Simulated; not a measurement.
# Geometry relaxation, with input and output: Ga$_{16}$H$_{2}$N$_{16}$O (part 1 of 6)

- system: Ga$_{16}$H$_{2}$N$_{16}$O (slab, 35 atoms in the cell)
- method: DFT PBE+D3(BJ), scalar-relativistic, plane waves, PAW, no spin polarisation

The structure derives from an entry of the Crystallography Open Database. The input holds or restrains some coordinates. Forces given for the steps count only the free coordinates. It belongs to a series of runs on one base structure; here: 1 H2O a cell, tilted, over a top Ga site.

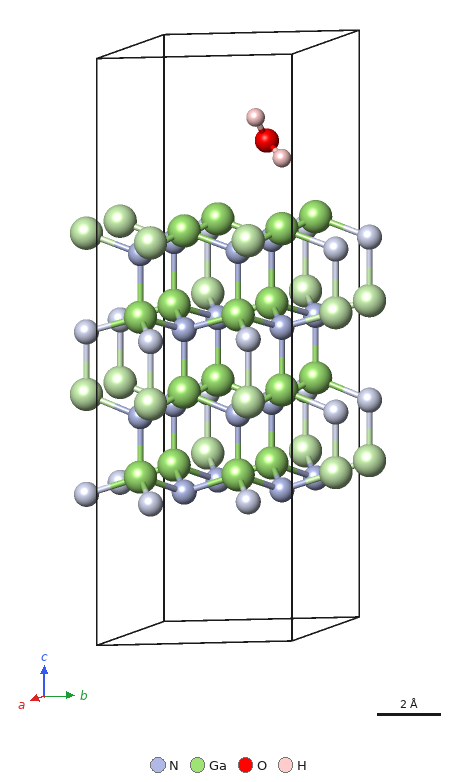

Fig. 1: The input geometry (ball-and-stick view of the cell of the calculation, with the vacuum cut short, seen slightly off an axis; neighbours outside the cell are drawn fainter). An atom can appear more than once, as a periodic image.

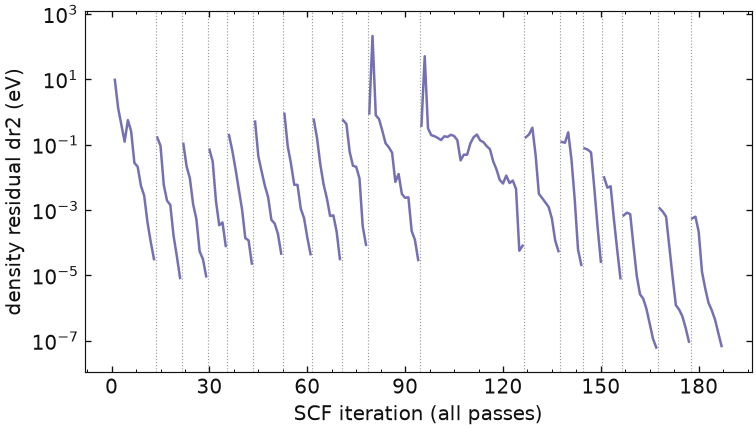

Fig. 2: Convergence of the self-consistent field: density residual dr2 against the SCF iteration. The dotted lines part the SCF passes of the relaxation: geometry steps, rejected trials and re-solves on a re-selected basis. The 18 passes take 6 to 32 iterations each, 187 in all.

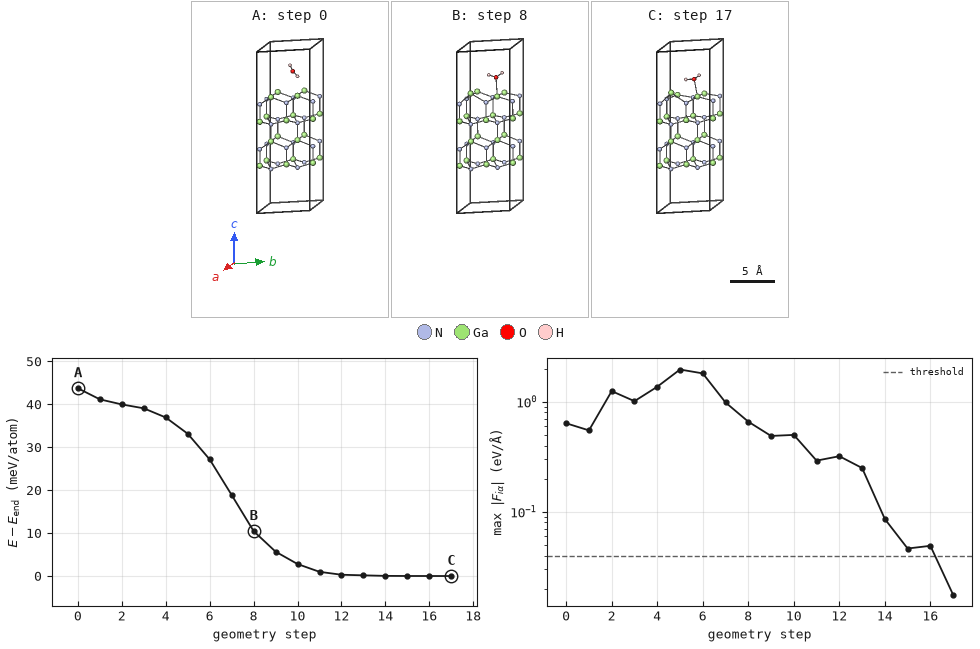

Fig. 3: Frames of the restrained relaxation (ball-and-stick view of the cell of the calculation, with the vacuum cut short (origin shifted), seen slightly off an axis) above the curves, on which the letters mark them (the first geometry is step 0 here and step 1 in the log).

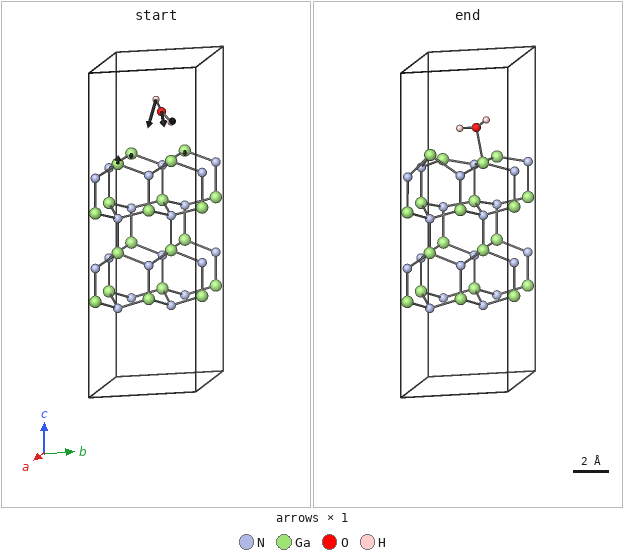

Fig. 4: Before (left) and after (right) the restrained relaxation, at one scale (ball-and-stick view of the cell of the calculation, with the vacuum cut short (origin shifted), seen slightly off an axis). The black arrows give the displacements, at true length. After 17 geometry steps the energy has fallen by 43.7 meV per atom. The largest force component goes from 0.64 to 0.018 eV/Å. The atom that moves furthest is H34 (1.75 Å). By element the largest moves are H 1.75 Å, O 1.05 Å, Ga 0.54 Å, N 0.08 Å. The lattice vectors keep their values. Distances before and after: Ga32–O33 2.900 → 2.108 Å, N25–Ga31 1.935 → 2.110 Å, N27–Ga31 1.935 → 2.088 Å, Ga22–N26 2.063 → 2.157 Å. New bonds form: Ga32–O33 (2.90 → 2.11 Å). Among the angles that change: N25–Ga31–N27 111.4° → 94.8°, Ga24–N28–Ga31 107.5° → 122.9°, N27–Ga31–N28 111.4° → 96.7°. (Atoms are counted from 1 in the order of the input.)

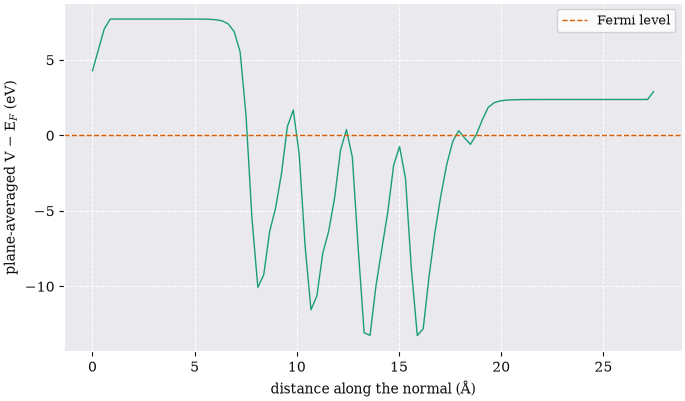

Fig. 5: Plane average of the electrostatic potential energy of an electron across the cell, from the Fermi level. The vacuum level lies 2.38 eV above the Fermi level on the upper side and 7.71 eV on the lower.

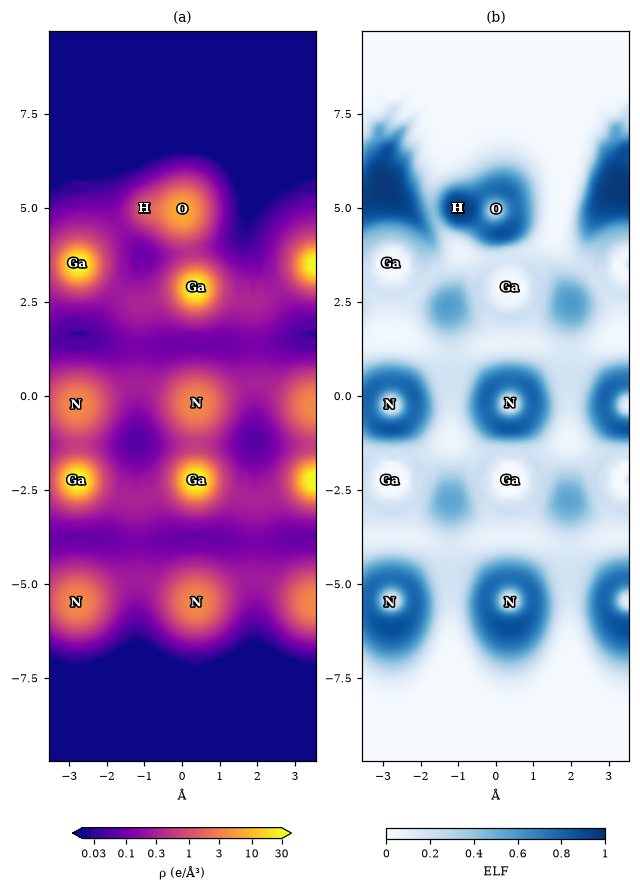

Fig. 6: (a) valence electron density; (b) ELF on the (100) plane of the calculation cell, a cut from vacuum to vacuum. Atoms in the plane: N, Ga, O and H. Ga–O (2.11 Å): ρ at the midpoint is about 0.48 e/Å³; the ELF is about 0.25 at the midpoint (a polar contact without a shared pair, in a metal). O–H (1.03 Å): ρ is about 3.4 e/Å³ halfway; the ELF climbs to about 0.95 towards the hydrogen, as it does in any bond to H; a covalent bond by its length. Ga–N (2.01 Å): ρ is about 0.66 e/Å³ halfway; the ELF is about 0.45 at the midpoint. The density dies away to nearly zero in the vacuum. The strong features right at Ga lie inside the PAW spheres (semicore, d or f shells) and say nothing about bonding. The fields are those of the smooth PAW valence density.

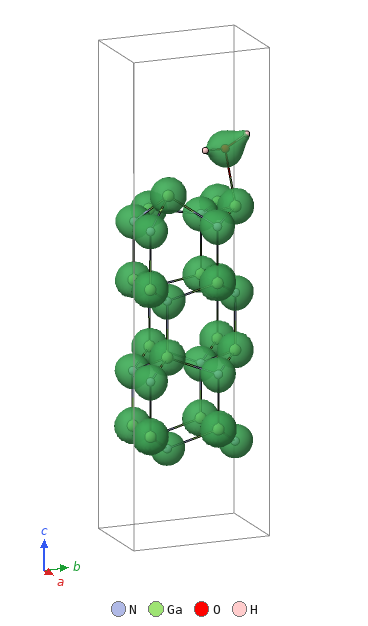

Fig. 7: Isosurface of the valence pseudo-density at 1.5 e/Å³ (green), seen slightly off an axis. Sticks mark near contacts. At this value the density breaks into separate islands; it holds about 60 % of the electrons treated as valence (semicore included). It is pinched off along the Ga–N (1.87 Å) and Ga–O (2.11 Å) contacts. On the grid the lowest density along these lines, outside the cores, is 2.1 e/Å³ (O–H, 0.98 Å), 0.85 e/Å³ (Ga–N, 1.87 Å), 0.47 e/Å³ (Ga–O, 2.11 Å) and 1.8 e/Å³ (O–H, 1.03 Å).

The input that produced these results follows, with the program's output.

### Input file
```yaml
crystal:
  lattice:
    - [6.3931260417, 0.0, 0.0]
    - [-3.1965630209, 5.5366095617, 0.0]
    - [0.0, 0.0, 27.741979291]
  atoms:
    - { symbol: "N", position: [0.1666666667, 0.3333333333, 0.2883716377] }
    - { symbol: "N", position: [0.1666666667, 0.8333333333, 0.2883716377] }
    - { symbol: "N", position: [0.6666666667, 0.3333333333, 0.2883716377] }
    - { symbol: "N", position: [0.6666666667, 0.8333333333, 0.2883716377] }
    - { symbol: Ga, position: [0.3333333333, 0.1666666667, 0.3115359089] }
    - { symbol: Ga, position: [0.3333333333, 0.6666666667, 0.3115359089] }
    - { symbol: Ga, position: [0.8333333333, 0.1666666667, 0.3115359089] }
    - { symbol: Ga, position: [0.8333333333, 0.6666666667, 0.3115359089] }
    - { symbol: "N", position: [0.3333333333, 0.1666666667, 0.3822468976] }
    - { symbol: "N", position: [0.3333333333, 0.6666666667, 0.3822468976] }
    - { symbol: "N", position: [0.8333333333, 0.1666666667, 0.3822468976] }
    - { symbol: "N", position: [0.8333333333, 0.6666666667, 0.3822468976] }
    - { symbol: Ga, position: [0.1666666667, 0.3333333333, 0.4054111689] }
    - { symbol: Ga, position: [0.1666666667, 0.8333333333, 0.4054111689] }
    - { symbol: Ga, position: [0.6666666667, 0.3333333333, 0.4054111689] }
    - { symbol: Ga, position: [0.6666666667, 0.8333333333, 0.4054111689] }
    - { symbol: "N", position: [0.1666666667, 0.3333333333, 0.4785508628] }
    - { symbol: "N", position: [0.1666666667, 0.8333333333, 0.4785508628] }
    - { symbol: "N", position: [0.6666666667, 0.3333333333, 0.4785508628] }
    - { symbol: "N", position: [0.6666666667, 0.8333333333, 0.4785508628] }
    - { symbol: Ga, position: [0.3333333333, 0.1666666667, 0.4987159795] }
    - { symbol: Ga, position: [0.3333333333, 0.6666666667, 0.4987159795] }
    - { symbol: Ga, position: [0.8333333333, 0.1666666667, 0.4987159795] }
    - { symbol: Ga, position: [0.8333333333, 0.6666666667, 0.4987159795] }
    - { symbol: "N", position: [0.3333333333, 0.1666666667, 0.5730810832] }
    - { symbol: "N", position: [0.3333333333, 0.6666666667, 0.5730810832] }
    - { symbol: "N", position: [0.8333333333, 0.1666666667, 0.5730810832] }
    - { symbol: "N", position: [0.8333333333, 0.6666666667, 0.5730810832] }
    - { symbol: Ga, position: [0.1666666667, 0.3333333333, 0.5940745751] }
    - { symbol: Ga, position: [0.1666666667, 0.8333333333, 0.5940745751] }
    - { symbol: Ga, position: [0.6666666667, 0.3333333333, 0.5940745751] }
    - { symbol: Ga, position: [0.6666666667, 0.8333333333, 0.5940745751] }
    - { symbol: O, position: [0.5231640652, 0.7071175078, 0.6938331385] }
    - { symbol: H, position: [0.5896739894, 0.6721034941, 0.7229947203] }
    - { symbol: H, position: [0.6666666667, 0.8333333333, 0.6766209563] }
basis:
  ecutwfc: 420
kpoints:
  mp_grid: { grid: [3, 3, 1] }
hamiltonian:
  xc: pbe
  dispersion: d3bj
scf:
  occupations: { method: gaussian, width: 0.05 }
output:
  forces: true
  eigenvalues: true
  write_density: true
  write_potential: true
  elf: true
  volumetric_format: npy
relax:
  adjacent_minimum: "off"
  f_tol: 0.04
  max_steps: 100
  constraints: [{ sites: [0, 1, 2, 3, 4, 5, 6, 7, 8, 9, 10, 11, 12, 13, 14, 15] }]
efield:
  axis: 3
  dipole_correction: true
  ramp_width: 0.04
```

Run as:
```bash
dft run input.yaml --threads 4 --pin off --max-ram 12288MiB --backend cpu --events-out ev --progress --plain --runs-dir out
```

### What the program printed
```
Engine: dft, x86_64-unknown-linux-gnu
Pseudopotentials: kind: paw
Pseudopotential: N, paw, valence charge 5, recommended cutoff 420 eV (normal), N.paw
Pseudopotential: Ga, paw, valence charge 13, recommended cutoff 420 eV (normal), Ga.paw
Pseudopotential: O, paw, valence charge 6, recommended cutoff 420 eV (normal), O.paw
Pseudopotential: H, paw, valence charge 1, recommended cutoff 420 eV (normal), H.paw
Functional definition: PBE
  parameter kappa = 0.804
  parameter beta = 0.06672455060314922
  exchange = pbe_x(kappa = kappa, mu = beta*pi^2/3)
  correlation = pbe_c(beta = beta)
Crystal: 35 atoms, lattice volume = 981.962 Å³
Basis set: ecut = 420 eV, 19257 PW (Γ), exchange–correlation on 90×90×384 points (8 copies of the dense FFT grid, shifted against one another)
Bands: 183, of which v1, the nominal top of the filled ones, is band 148 counted from 1 (147 counted from 0)
Symmetry: 1 space group operations
Space group: P1 (ITA 1), of the structure as read, at distance tolerance 9.9e-5 Å
k-points: 5 of 9 (time reversal used)
Non-local potential: N, projectors of the file, l = 0: 2, l = 1: 2, l = 2: 1
Non-local potential: Ga, projectors of the file, l = 0: 2, l = 1: 2, l = 2: 3, l = 3: 1
Non-local potential: O, projectors of the file, l = 0: 2, l = 1: 2, l = 2: 1
Non-local potential: H, projectors of the file, l = 0: 2, l = 1: 1
PAW form: soft (Blöchl's): semilocal exchange-correlation on the pseudo side does not see the compensation charge
PAW one-centre angular grid: N, 110 points (default); XC on 64 Gauss nodes
PAW one-centre angular grid: Ga, 590 points (default); XC on 64 Gauss nodes
PAW one-centre angular grid: O, 110 points (default); XC on 64 Gauss nodes
PAW one-centre angular grid: H, 110 points (default); XC on 64 Gauss nodes
Initial density: superposition of atomic densities (neutral atoms: chi_scale 0, normalization atom), corrected by the library's trained network
Initial wavefunctions: pseudopotential atomic-orbital guess
Functional: x = pbe(κ = 0.804, μ = 0.2195149727645171), c = pbe(β = 0.06672455060314922)
SCF iter   1: F=—  HF=-67279.298894 eV  |F-HF|=—  |Δ(HF+E_count)|=         —  Δρ=1.05e-2  dr2=9.63e0  ethr=1.77e-3  p=0.680 e·Å  D=1.25e-1 V/Å  ΔV_dip=-3.48 eV  dr2_dipole=5.76e0  V_vac-E_F(+/−)=3.92/7.40 eV  ⟨swp⟩=7.2  Hψ=3712  notcnv=0  defer=111
efield: sawtooth ramp at fractional position 0.9857 (placed from the atoms, in the widest stretch of the axis that holds none; the zero of the levels goes with the place), width 0.0400; the density the first Hamiltonian is built on has a dipole p = 0.680 e·Å; the dipole correction subtracts the counter field D = 1.25e-1 V/Å, which shifts the + side's vacuum level by -3.48 eV against the − side's; the planar-averaged density in the ramp window peaks in size at 1.8e-5 e/Å³
preconditioner: auto → LDOS  [metal: Δε(μ)=0.044 eV  Ē_g=15.491 eV  σ=0.050 eV  W_gap=0.44  n_scr=174 (ndim 8)  ℏωp=20.4 eV  f_vac=0.559  D(μ)=28.13/eV (n_scr^D=194)  β→1.0]
SCF iter   2: F=—  HF=-67279.204755 eV  |F-HF|=—  |Δ(HF+E_count)|=   9.41e-2  Δρ=1.42e-2  dr2=1.34e0  ethr=1.77e-3  p=0.817 e·Å  D=1.50e-1 V/Å  ΔV_dip=-4.17 eV  dr2_dipole=2.89e-1  V_vac-E_F(+/−)=3.44/7.61 eV  ⟨swp⟩=2.0  Hψ=1087  notcnv=0  defer=133
SCF iter   3: F=—  HF=-67279.080033 eV  |F-HF|=—  |Δ(HF+E_count)|=   1.25e-1  Δρ=6.01e-3  dr2=4.04e-1  ethr=4.52e-4  p=0.811 e·Å  D=1.50e-1 V/Å  ΔV_dip=-4.15 eV  dr2_dipole=8.93e-2  V_vac-E_F(+/−)=3.39/7.54 eV  ⟨swp⟩=2.0  Hψ=789  notcnv=0  defer=141
SCF iter   4: F=—  HF=-67279.075869 eV  |F-HF|=—  |Δ(HF+E_count)|=   4.16e-3  Δρ=3.19e-3  dr2=1.23e-1  ethr=1.37e-4  p=0.822 e·Å  D=1.51e-1 V/Å  ΔV_dip=-4.20 eV  dr2_dipole=1.77e-3  V_vac-E_F(+/−)=3.34/7.54 eV  ⟨swp⟩=2.0  Hψ=817  notcnv=0  defer=141
SCF iter   5: F=—  HF=-67279.110895 eV  |F-HF|=—  |Δ(HF+E_count)|=   3.50e-2  Δρ=8.21e-3  dr2=5.63e-1  ethr=4.17e-5  p=0.856 e·Å  D=1.58e-1 V/Å  ΔV_dip=-4.38 eV  dr2_dipole=1.36e-1  V_vac-E_F(+/−)=3.32/7.70 eV  ⟨swp⟩=2.0  Hψ=1460  notcnv=0  defer=141  recentre
SCF iter   6: F=—  HF=-67279.066170 eV  |F-HF|=—  |Δ(HF+E_count)|=   4.47e-2  Δρ=2.07e-3  dr2=2.54e-1  ethr=4.17e-5  p=0.845 e·Å  D=1.56e-1 V/Å  ΔV_dip=-4.32 eV  dr2_dipole=1.02e-1  V_vac-E_F(+/−)=3.30/7.62 eV  ⟨swp⟩=2.0  Hψ=1379  notcnv=0  defer=141
SCF iter   7: F=—  HF=-67279.062717 eV  |F-HF|=—  |Δ(HF+E_count)|=   3.45e-3  Δρ=1.14e-3  dr2=2.76e-2  ethr=4.17e-5  p=0.856 e·Å  D=1.58e-1 V/Å  ΔV_dip=-4.37 eV  dr2_dipole=2.83e-3  V_vac-E_F(+/−)=3.27/7.65 eV  ⟨swp⟩=2.0  Hψ=779  notcnv=0  defer=141
SCF iter   8: F=—  HF=-67279.061586 eV  |F-HF|=—  |Δ(HF+E_count)|=   1.13e-3  Δρ=7.48e-4  dr2=2.12e-2  ethr=9.33e-6  p=0.862 e·Å  D=1.59e-1 V/Å  ΔV_dip=-4.41 eV  dr2_dipole=6.72e-3  V_vac-E_F(+/−)=3.27/7.68 eV  ⟨swp⟩=2.0  Hψ=838  notcnv=0  defer=141
SCF iter   9: F=—  HF=-67279.061540 eV  |F-HF|=—  |Δ(HF+E_count)|=   4.63e-5  Δρ=5.10e-4  dr2=5.51e-3  ethr=7.16e-6  p=0.863 e·Å  D=1.59e-1 V/Å  ΔV_dip=-4.41 eV  dr2_dipole=3.03e-4  V_vac-E_F(+/−)=3.26/7.67 eV  ⟨swp⟩=1.6  Hψ=887  notcnv=0  defer=141
SCF iter  10: F=—  HF=-67279.061228 eV  |F-HF|=—  |Δ(HF+E_count)|=   3.12e-4  Δρ=5.60e-4  dr2=2.73e-3  ethr=1.86e-6  p=0.863 e·Å  D=1.59e-1 V/Å  ΔV_dip=-4.41 eV  dr2_dipole=2.39e-5  V_vac-E_F(+/−)=3.26/7.67 eV  ⟨swp⟩=2.0  Hψ=1441  notcnv=0  defer=141
SCF iter  11: F=—  HF=-67279.061100 eV  |F-HF|=—  |Δ(HF+E_count)|=   1.27e-4  Δρ=2.05e-4  dr2=4.26e-4  ethr=9.22e-7  p=0.862 e·Å  D=1.59e-1 V/Å  ΔV_dip=-4.41 eV  dr2_dipole=6.33e-6  V_vac-E_F(+/−)=3.26/7.66 eV  ⟨swp⟩=2.0  Hψ=971  notcnv=0  defer=141
SCF iter  12: F=—  HF=-67279.061115 eV  |F-HF|=—  |Δ(HF+E_count)|=   1.43e-5  Δρ=6.25e-5  dr2=1.07e-4  ethr=1.44e-7  p=0.861 e·Å  D=1.59e-1 V/Å  ΔV_dip=-4.40 eV  dr2_dipole=3.35e-5  V_vac-E_F(+/−)=3.26/7.66 eV  ⟨swp⟩=2.0  Hψ=867  notcnv=0  defer=141
SCF iter  13: F=-67279.061121 eV  HF=-67279.061132 eV  |F-HF|=1.05e-5  |Δ(HF+E_count)|=   1.73e-5  Δρ=5.65e-5  dr2=3.14e-5  ethr=1.35e-8  p=0.861 e·Å  D=1.59e-1 V/Å  ΔV_dip=-4.40 eV  dr2_dipole=4.28e-7  V_vac-E_F(+/−)=3.26/7.66 eV  ⟨swp⟩=25.0  Hψ=11202  notcnv=0
SCF 1 converged in 13 iterations: F = -67279.061121 eV  dr2 = 3.14e-5
  greatest PAW one-centre occupation: 0.996 electrons in one spin orbital (limit 2), on the Ga atom at site 13 (counted from 0), in its partial waves of l = 2
relax step   1: F+E_penalty+E_count = -67279.06112145 eV  Δ(F+E_penalty+E_count) = +0.000e0 eV  max|allowed force component| = 6.368e-1 eV/Å  Δτ_max = 0.0000 Å  (13 SCF iters, dr2 threshold 4.00e-5 eV, accepted)
Initial density: handed on by an earlier stage of this run
Initial wavefunctions: those handed on with the density
iter 1 solved again at ethr=5.51e-5 eV; its pass at ethr=3.10e-3 eV (dr2=1.63e-1 eV) is discarded
```

Run time: the PBE+D3(BJ) relaxation behind this (35 atoms in its input) took 8.4 min of wall time on 4 threads of AMD EPYC 9R14 (Zen 4), with a peak memory of 3.6 GiB. The host was shared, so the time is rough. The program was a development build.
